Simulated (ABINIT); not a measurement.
**WS2 (Tungstenite): a self-consistent loop beyond G0W0, cycle by cycle**

How far does self-consistency move the gap of WS2 (Tungstenite)?

Calculated with ABINIT 10.8.3; LDA and many-body steps on it, plane waves.

## 1. The structure

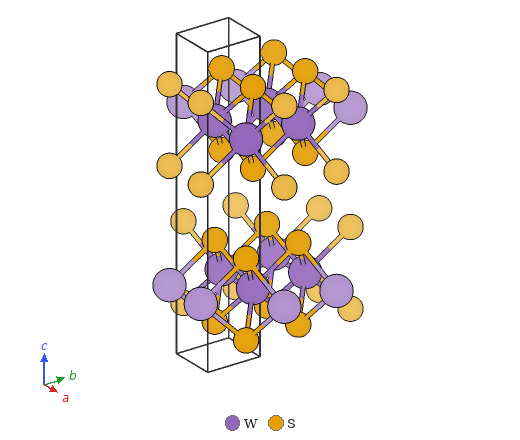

Start, viewed slightly off an axis; tungsten purple, sulfur orange. 2×2×1 cells are drawn. Some periodic images of atoms are drawn too.

Coordinates:

```cif
data_structure
_symmetry_space_group_name_H-M 'P6_3/mmc'
_symmetry_Int_Tables_number 194
_cell_length_a 3.1532
_cell_length_b 3.1532
_cell_length_c 12.3230
_cell_angle_alpha 90.000
_cell_angle_beta 90.000
_cell_angle_gamma 120.000
_cell_volume 106.11
loop_
_atom_site_label
_atom_site_type_symbol
_atom_site_symmetry_multiplicity
_atom_site_Wyckoff_symbol
_atom_site_fract_x
_atom_site_fract_y
_atom_site_fract_z
_atom_site_occupancy
W1 W 2 c 0.33333 0.66667 0.25000 1
S1 S 4 f 0.33333 0.66667 0.62250 1
```

The cell and positions come from the Crystallography Open Database and are kept as given unless a step says otherwise. Spin-orbit coupling is left out unless a step names it.

## 2. Empty states on the mesh, 3×3×1 mesh, 380 bands

This step: ABINIT 10.8.3; DFT, LDA, plane waves, norm-conserving pseudopotentials.

The sums over transitions need many empty states on a uniform mesh; this step solves for them.

run.abi

```
acell 3*1.0 Angstrom
rprim 
  3.153199999992 0.000000000002 0.000000000000
  -1.576599999998 2.730751303206 0.000000000000
  0.000000000000 0.000000000000 12.323000000000
ntypat 2
znucl 74 16
natom 6
typat 1 1 2 2 2 2
xred 
  0.333333333333 0.666666666667 0.250000000000
  0.666666666667 0.333333333333 0.750000000000
  0.333333333333 0.666666666667 0.622500000000
  0.666666666667 0.333333333333 0.122500000000
  0.333333333333 0.666666666667 0.877500000000
  0.666666666667 0.333333333333 0.377500000000
pp_dirpath "pseudos"
pseudos "W.upf, S.upf"
ecut 29
ngkpt 3 3 1
nshiftk 1
shiftk 0 0 0
kptopt 1
chksymbreak 0
iscf -2
irdden 1
istwfk *1
nband 380
nbdbuf 34
tolwfr 1e-09
nstep 60
prtvol 0
indata_prefix "in"
outdata_prefix "out"
tmpdata_prefix "tmp"
```

Started as:

```
OMP_NUM_THREADS=1 mpirun -n 3 abinit run.abi > log
```

Numbers of over 12 decimals in the logs are rounded to 6 here.

What it wrote:

```text
.Version 10.8.3 of ABINIT. v10.8.2 released Aug 2026.

 Symmetries : space group P6_3/m m c (#194); Bravais hP (primitive hexag.)
[... echo of the input left out ...]
== DATASET  1 ==================================================================
-   mpi_nproc: 3, omp_nthreads: 1 (-1 if OMP is not activated)

--- !DatasetInfo
iteration_state: {dtset: 1, }
dimensions: {natom: 6, nkpt: 3, mband: 380, nsppol: 1, nspinor: 1, nspden: 1, mpw: 5373, }
cutoff_energies: {ecut:  29.0, pawecutdg:  -1.0, }
[...]
4.49650    4.51695    4.52951    4.55437    4.55437    4.56987    4.61236    4.61236
   4.61765    4.62481    4.62483    4.66974    4.67008    4.70322    4.70620    4.71243
   4.71642    4.72170    4.72464    4.73654
 prteigrs : prtvol=0 or 1, do not print more k-points.

== END DATASET(S) ==============================================================
================================================================================

 -outvars: echo values of variables after computation  --------
            nband         380
             nkpt           3
          spgroup         194
 [... the other variables as echoed above ...]

 Calculation completed.
```

The job ended after 2.5 min (3 MPI ranks of Arm Neoverse V1, shared host; peak memory 0.4 GiB).

Numbers from this step:

```yaml
gap: 1.264 eV
k_of_the_valence_top: 0, 0, 0
k_of_the_conduction_bottom: 0.3333, 0.3333, 0
least_direct_gap: 1.813 eV
k_points_computed: 3
lowest_point_of_the_top_converged_band_above_the_valence_top: 107.3584 eV
```

On this mesh the gap is 1.264 eV.

The density comes from a self-consistent run that is not shown.

## 3. Screening, 3×3×1 mesh, 346 bands, screening to 179.6 eV

The RPA dielectric matrix is built and inverted for each q.

This step: RPA screening on LDA, plane waves, norm-conserving pseudopotentials.

run.abi: that of step 2 with these lines changed.

```diff
@@ -24,10 +24,11 @@
 chksymbreak 0
-iscf -2
-irdden 1
 istwfk *1
-nband 380
-nbdbuf 34
-tolwfr 1e-09
-nstep 60
-prtvol 0
+occopt 1
+irdwfk 1
+optdriver 3
+nband 346
+ecuteps 6.6
+inclvkb 2
+awtr 1
+symchi 1
 indata_prefix "in"
```

Started as:

```
OMP_NUM_THREADS=1 mpirun -n 4 abinit run.abi > log
```

What it wrote:

```text
.Version 10.8.3 of ABINIT. v10.8.2 released Aug 2026.

 Symmetries : space group P6_3/m m c (#194); Bravais hP (primitive hexag.)
[... echo of the input left out ...]
== DATASET  1 ==================================================================
-   mpi_nproc: 4, omp_nthreads: 1 (-1 if OMP is not activated)

--- !DatasetInfo
iteration_state: {dtset: 1, }
dimensions: {natom: 6, nkpt: 3, mband: 346, nsppol: 1, nspinor: 1, nspden: 1, mpw: 5373, }
cutoff_energies: {ecut:  29.0, pawecutdg:  -1.0, }
electrons: {nelect:   5.20000000E+01, charge:   0.00000000E+00, occopt:   1.00000000E+00, tsmear:   1.00000000E-02, }

 SCREENING: Calculation of the susceptibility and dielectric matrices

 Based on a program developped by R.W. Godby, V. Olevano, G. Onida, and L. Reining.
 Incorporated in ABINIT by V. Olevano, G.-M. Rignanese, and M. Torrent.
.Using double precision arithmetic ; gwpc =  8

[... cell and pseudopotentials left out ...]
--------------------------------------------------------------------------------

 ==== K-mesh for the wavefunctions ====
 Number of points in the irreducible wedge :     3
[... list of points left out ...]
 Together with 24 symmetry operations and time-reversal symmetry
 yields     9 points in the full Brillouin Zone.

 ==== Q-mesh for the screening function ====
 Number of points in the irreducible wedge :     3
[... list of points left out ...]
 Together with 24 symmetry operations and time-reversal symmetry
 yields     9 points in the full Brillouin Zone.

 setmesh: FFT mesh size selected  =    20x   20x   90
          total number of points  =        36000

 vcoul_init : cutoff-mode = AUXILIARY_FUNCTION
 q-points for optical limit:   1
     1)      0.000010    0.000020    0.000030

- screening: taking advantage of time-reversal symmetry
- Maximum band index for partially occupied states nbvw = 26
- Remaining bands to be divided among processors   nbcw = 320
- Number of bands treated by each node ~80

 Number of electrons calculated from density =   52.0000; Expected =   52.0000
 average of density, n =  0.072620
 r_s =    1.4869
 omega_plasma =   25.9946 [eV]

 calculating chi0 at frequencies [eV] :
  1    0.000000E+00    0.000000E+00
  2    0.000000E+00    2.599465E+01

--------------------------------------------------------------------------------
  q-point number  1        q = ( 0.000000, 0.000000, 0.000000) [r.l.u.]
--------------------------------------------------------------------------------
[... chi0 elements left out ...]
 For q-point:  0.000010 0.000020 0.000030
  dielectric constant =  17.6859
  dielectric constant without local fields =  19.8339

  Average fulfillment of the sum rule on Im[epsilon] for q-point    1 :     92.41  [%]
[... wings left out ...]
  q-point number  2        q = ( 0.333333, 0.000000, 0.000000) [r.l.u.]
--------------------------------------------------------------------------------
[... chi0 elements left out ...]
  Average fulfillment of the sum rule on Im[epsilon] for q-point    2 :     90.85  [%]

 [... 1 further q-points ...]
```

Run time: 83 s. Hardware: 4 MPI ranks; peak memory 1.4 GiB; 5.5 min of CPU time.

This step gave:

| Quantity | Value |
| --- | --- |
| ε∞ with local fields, on this mesh, along the program's q direction | 17.69 |
| the same without local fields | 19.83 |
| plasma frequency | 25.99 eV |
| plane waves in the screening matrix | 573 |

Local fields lower ε∞ by 11 %. On a Γ-centred mesh this coarse the value itself is usually too large, while a short band sum pulls it down.

## 4. G0W0

The self-energy is evaluated for the states that the input lists, and the levels follow from it, in one-shot runs by the linearised quasiparticle equation.

This step: G0W0 on LDA, plane waves, norm-conserving pseudopotentials.

run.abi: that of step 3 with these lines changed.

```diff
@@ -27,8 +27,17 @@
 irdwfk 1
-optdriver 3
+optdriver 4
 nband 346
+gwcalctyp 0
+ecutsigx 29
+symsigma 1
+nkptgw 2
+kptgw 
+  0.0000000000 0.0000000000 0.0000000000
+  0.3333333333 0.3333333333 0.0000000000
+bdgw 
+  25 28
+  25 28
 ecuteps 6.6
-inclvkb 2
-awtr 1
-symchi 1
+irdscr 1
+ppmodel 1
 indata_prefix "in"
```

What it wrote:

```text
.Version 10.8.3 of ABINIT. v10.8.2 released Aug 2026.

 Symmetries : space group P6_3/m m c (#194); Bravais hP (primitive hexag.)
[... echo of the input left out ...]
== DATASET  1 ==================================================================
-   mpi_nproc: 4, omp_nthreads: 1 (-1 if OMP is not activated)

--- !DatasetInfo
iteration_state: {dtset: 1, }
dimensions: {natom: 6, nkpt: 3, mband: 346, nsppol: 1, nspinor: 1, nspden: 1, mpw: 5373, }
cutoff_energies: {ecut:  29.0, pawecutdg:  -1.0, }
electrons: {nelect:   5.20000000E+01, charge:   0.00000000E+00, occopt:   1.00000000E+00, tsmear:   1.00000000E-02, }

 SIGMA: Calculation of the GW corrections

 Based on a program developped by R.W. Godby, V. Olevano, G. Onida, and L. Reining.
 Incorporated in ABINIT by V. Olevano, G.-M. Rignanese, and M. Torrent.
.Using double precision arithmetic ; gwpc =  8

[... cell and pseudopotentials left out ...]
--------------------------------------------------------------------------------

 ==== K-mesh for the wavefunctions ====
 Number of points in the irreducible wedge :     3
[... list of points left out ...]
 Together with 24 symmetry operations and time-reversal symmetry
 yields     9 points in the full Brillouin Zone.

 ==== Q-mesh for screening function ====
 Number of points in the irreducible wedge :     3
[... list of points left out ...]
 Together with 24 symmetry operations and time-reversal symmetry
 yields     9 points in the full Brillouin Zone.

 vcoul_init : cutoff-mode = AUXILIARY_FUNCTION
 q-points for optical limit:   1
     1)      0.000010    0.000020    0.000030
 setmesh: FFT mesh size selected  =    25x   25x  120
          total number of points  =        75000

 Number of electrons calculated from density =   52.0000; Expected =   52.0000
 average of density, n =  0.072620
 r_s =    1.4869
 omega_plasma =   25.9946 [eV]

 === KS Band Gaps ===
  >>>> For spin  1
   Minimum direct gap =   1.8128 [eV], located at k-point      :   0.3333  0.3333  0.0000
   Fundamental gap    =   1.2635 [eV], Top of valence bands at :   0.0000  0.0000  0.0000
                                       Bottom of conduction at :   0.3333  0.3333  0.0000
 SIGMA fundamental parameters:
 PLASMON POLE MODEL  1
 number of plane-waves for SigmaX                 5343
 number of plane-waves for SigmaC and W            573
 number of plane-waves for wavefunctions          5343
 number of bands                                   346
 number of independent spin polarizations            1
 number of spinorial components                      1
 number of k-points in IBZ                           3
 number of q-points in IBZ                           3
 number of symmetry operations                      24
 number of k-points in BZ                            9
 number of q-points in BZ                            9
 number of frequencies for dSigma/dE                 9
 frequency step for dSigma/dE [eV]                0.25
 number of omega for Sigma on real axis              0
 max omega for Sigma on real axis  [eV]           0.00
 zcut for avoiding poles [eV]                     0.10

 EPSILON^-1 parameters (SCR file):
 dimension of the eps^-1 matrix on file            573
 dimension of the eps^-1 matrix used               573
 number of plane-waves for wavefunctions          5343
 number of bands                                   346
 number of q-points in IBZ                           3
 number of frequencies                               2
 number of real frequencies                          1
 number of imag frequencies                          1

 matrix elements of self-energy operator (all in [eV])

 Perturbative Calculation

--- !SelfEnergy_ee
iteration_state: {dtset: 1, }
kpoint     : [   0.000,    0.000,    0.000, ]
spin       : 1
KS_gap     :    2.295
QP_gap     :    2.767
Delta_QP_KS:    0.472
data: !SigmaeeData |
     Band     E0 <VxcDFT>   SigX SigC(E0)      Z dSigC/dE  Sig(E)    E-E0       E
       25   8.048 -14.523 -15.635   0.960   0.785  -0.274 -14.642  -0.119   7.928
       26   9.323 -15.563 -16.410   0.658   0.780  -0.282 -15.711  -0.148   9.175
       27  11.617 -15.184 -10.324  -4.445   0.782  -0.278 -14.859   0.325  11.942
       28  11.617 -15.184 -10.324  -4.445   0.782  -0.278 -14.859   0.325  11.942

--- !SelfEnergy_ee
iteration_state: {dtset: 1, }
kpoint     : [   0.333,    0.333,    0.000, ]
spin       : 1
KS_gap     :    1.813
QP_gap     :    2.506
Delta_QP_KS:    0.693
data: !SigmaeeData |
     Band     E0 <VxcDFT>   SigX SigC(E0)      Z dSigC/dE  Sig(E)    E-E0       E
       25   8.555 -15.104 -16.283   1.023   0.783  -0.278 -15.226  -0.122   8.432
       26   8.773 -15.526 -16.660   0.985   0.781  -0.280 -15.643  -0.117   8.656
       27  10.586 -16.447 -11.235  -4.475   0.781  -0.280 -15.871   0.576  11.162
       28  10.586 -16.447 -11.235  -4.475   0.781  -0.280 -15.871   0.576  11.162

== END DATASET(S) ==============================================================
================================================================================

 -outvars: echo values of variables after computation  --------
           etotal      0.0000000000E+00
            nband         346
             nkpt           3
          spgroup         194
 [... the other variables as echoed above ...]

 Calculation completed.
```

It took 42 s on 4 MPI ranks; peak memory 1.3 GiB; 2.8 min of CPU time.

Numbers from this step:

```
G0W0 gap on the points computed              : 1.987 eV
starting gap on the mesh                     : 1.264 eV
k of the valence top                         : 0, 0, 0
k of the conduction bottom                   : 0.3333, 0.3333, 0
Z at the valence top                         : 0.78
Z at the conduction bottom                   : 0.781
least direct G0W0 gap on the computed points : 2.506 eV
```

The gap on the mesh goes from 1.26 eV to 1.99 eV, a correction of +0.72 eV.

## 5. evGW0, cycle 1

This step: evGW0 on LDA, plane waves, norm-conserving pseudopotentials.

run.abi: that of step 4 with these lines changed.

```diff
@@ -29,12 +29,14 @@
 nband 346
-gwcalctyp 0
+gwcalctyp 10
 ecutsigx 29
 symsigma 1
-nkptgw 2
+nkptgw 3
 kptgw 
   0.0000000000 0.0000000000 0.0000000000
+  0.3333333333 0.0000000000 0.0000000000
   0.3333333333 0.3333333333 0.0000000000
 bdgw 
-  25 28
-  25 28
+  13 32
+  13 32
+  13 32
 ecuteps 6.6
```

What it wrote:

```text
.Version 10.8.3 of ABINIT. v10.8.2 released Aug 2026.

 Symmetries : space group P6_3/m m c (#194); Bravais hP (primitive hexag.)
[... echo of the input left out ...]
== DATASET  1 ==================================================================
-   mpi_nproc: 4, omp_nthreads: 1 (-1 if OMP is not activated)

--- !DatasetInfo
iteration_state: {dtset: 1, }
dimensions: {natom: 6, nkpt: 3, mband: 346, nsppol: 1, nspinor: 1, nspden: 1, mpw: 5373, }
cutoff_energies: {ecut:  29.0, pawecutdg:  -1.0, }
electrons: {nelect:   5.20000000E+01, charge:   0.00000000E+00, occopt:   1.00000000E+00, tsmear:   1.00000000E-02, }

 SIGMA: Calculation of the GW corrections

 Based on a program developped by R.W. Godby, V. Olevano, G. Onida, and L. Reining.
 Incorporated in ABINIT by V. Olevano, G.-M. Rignanese, and M. Torrent.
.Using double precision arithmetic ; gwpc =  8

[... cell and pseudopotentials left out ...]
--------------------------------------------------------------------------------

 ==== K-mesh for the wavefunctions ====
 Number of points in the irreducible wedge :     3
[... list of points left out ...]
 Together with 24 symmetry operations and time-reversal symmetry
 yields     9 points in the full Brillouin Zone.

 ==== Q-mesh for screening function ====
 Number of points in the irreducible wedge :     3
[... list of points left out ...]
 Together with 24 symmetry operations and time-reversal symmetry
 yields     9 points in the full Brillouin Zone.

 vcoul_init : cutoff-mode = AUXILIARY_FUNCTION
 q-points for optical limit:   1
     1)      0.000010    0.000020    0.000030
 setmesh: FFT mesh size selected  =    25x   25x  120
          total number of points  =        75000

 Number of electrons calculated from density =   52.0000; Expected =   52.0000
[...]
--- !SelfEnergy_ee
iteration_state: {dtset: 1, }
kpoint     : [   0.333,    0.000,    0.000, ]
spin       : 1
KS_gap     :    3.353
QP_gap     :    3.931
Delta_QP_KS:    0.578
data: !SigmaeeData |
     Band     E_DFT   <VxcDFT>   E(N-1)  <Hhartree>   SigX  SigC[E(N-1)]    Z     dSigC/dE  Sig[E(N)]  DeltaE  E(N)_pert E(N)_diago
[...]
--- !SelfEnergy_ee
iteration_state: {dtset: 1, }
kpoint     : [   0.333,    0.333,    0.000, ]
spin       : 1
KS_gap     :    1.813
QP_gap     :    2.506
Delta_QP_KS:    0.693
data: !SigmaeeData |
     Band     E_DFT   <VxcDFT>   E(N-1)  <Hhartree>   SigX  SigC[E(N-1)]    Z     dSigC/dE  Sig[E(N)]  DeltaE  E(N)_pert E(N)_diago
[...]
31    12.611   -15.898    12.611    28.509   -10.480    -4.839     0.779    -0.284   -15.447     0.451    13.062    13.190
       32    12.611   -15.898    12.611    28.509   -10.480    -4.839     0.779    -0.284   -15.447     0.451    13.062    13.190

 New Fermi energy :        3.758847E-01 Ha ,    1.022834E+01 eV

 === QP Band Gaps ===
  >>>> For spin  1
   Minimum direct gap =   2.6998 [eV], located at k-point      :   0.3333  0.3333  0.0000
   Fundamental gap    =   2.1898 [eV], Top of valence bands at :   0.0000  0.0000  0.0000
                                       Bottom of conduction at :   0.3333  0.3333  0.0000

 writing QP data on file : out_QPS

 Convergence of QP corrections
 >>>>> For spin  1 <<<<<
.  kptgw no:  1; Maximum DeltaE = (   0.000   0.000) for band index:  3
.  kptgw no:  2; Maximum DeltaE = (   0.311   0.000) for band index:  9
.  kptgw no:  3; Maximum DeltaE = (   0.414  -0.000) for band index: 10

== END DATASET(S) ==============================================================
================================================================================

 -outvars: echo values of variables after computation  --------
           etotal      0.0000000000E+00
            nband         346
             nkpt           3
          spgroup         194
 [... the other variables as echoed above ...]

 Calculation completed.
```

Wall time 5.9 min (4 MPI ranks); peak memory 1.4 GiB.

This step gave:

```
quasiparticle gap on the points computed              : 2.190 eV
gap of the density functional on the mesh             : 1.264 eV
k of the valence top                                  : 0, 0, 0
k of the conduction bottom                            : 0.3333, 0.3333, 0
Z at the valence top                                  : 0.78
Z at the conduction bottom                            : 0.781
least direct quasiparticle gap on the computed points : 2.700 eV
```

Against G0W0 in ABINIT (3×3×1 mesh, 346 bands, screening to 179.6 eV, Godby-Needs plasmon pole), the gap moves by +0.203 eV. This first cycle still uses the starting levels; it takes the full correction, at all points of the mesh, and its linearised value is 1.987 eV.

## 6. evGW0, cycle 2

The corrected levels of the last cycle go back in.

run.abi: that of step 5 with these lines changed.

```diff
@@ -44,2 +44,3 @@
 ppmodel 1
+irdqps 1
 indata_prefix "in"
```

What it wrote:

```text
.Version 10.8.3 of ABINIT. v10.8.2 released Aug 2026.

 Symmetries : space group P6_3/m m c (#194); Bravais hP (primitive hexag.)
[... echo of the input left out ...]
== DATASET  1 ==================================================================
-   mpi_nproc: 4, omp_nthreads: 1 (-1 if OMP is not activated)

--- !DatasetInfo
iteration_state: {dtset: 1, }
dimensions: {natom: 6, nkpt: 3, mband: 346, nsppol: 1, nspinor: 1, nspden: 1, mpw: 5373, }
cutoff_energies: {ecut:  29.0, pawecutdg:  -1.0, }
[...]
Convergence of QP corrections
 >>>>> For spin  1 <<<<<
.  kptgw no:  1; Maximum DeltaE = ( -13.666  -0.002) for band index:  1
.  kptgw no:  2; Maximum DeltaE = (   0.069  -0.000) for band index: 16
.  kptgw no:  3; Maximum DeltaE = (   0.015   0.000) for band index:  5

== END DATASET(S) ==============================================================
================================================================================

 -outvars: echo values of variables after computation  --------
           etotal      0.0000000000E+00
            nband         346
             nkpt           3
          spgroup         194
 [... the other variables as echoed above ...]

 Calculation completed.
```

Elapsed: 5.8 min, on 4 MPI ranks; peak memory 1.4 GiB; 23 min of CPU time.

This step gave:

- quasiparticle gap on the points computed: 2.054 eV
- gap of the density functional on the mesh: 1.264 eV
- k of the valence top: 0, 0, 0
- k of the conduction bottom: 0.3333, 0.3333, 0
- least direct quasiparticle gap on the computed points: 2.571 eV

Against the cycle before, the gap moves by −0.136 eV.

(Part 1 of 3 ends here.)

[Paths, hosts, dates, memory and timing lines, banners, echoed tables and standing remarks are left out of the program output.]

[Logs are printed without paths, hosts, clocks, repeated set-up lines and the standing remarks that a program may print on its own settings, such as how far it seeks lower states.]

[Runs of the session that timed out or met a known fault of the program may be left out.]

[Hosts, paths, dates, database ids (printed as entryN), source tags and the programs' standing remarks are cut or masked in the printed files.]

[G0W0 gaps are taken among the corrected bands and points alone; a level outside them can change the order at an edge.]

[Where the unnamed code stands beside ABINIT at settings called matched, ABINIT's density can come from a denser mesh and the files from another edition; pairs whose starting gaps differed by over 0.03 eV were left out, so agreement reads better than it is.]
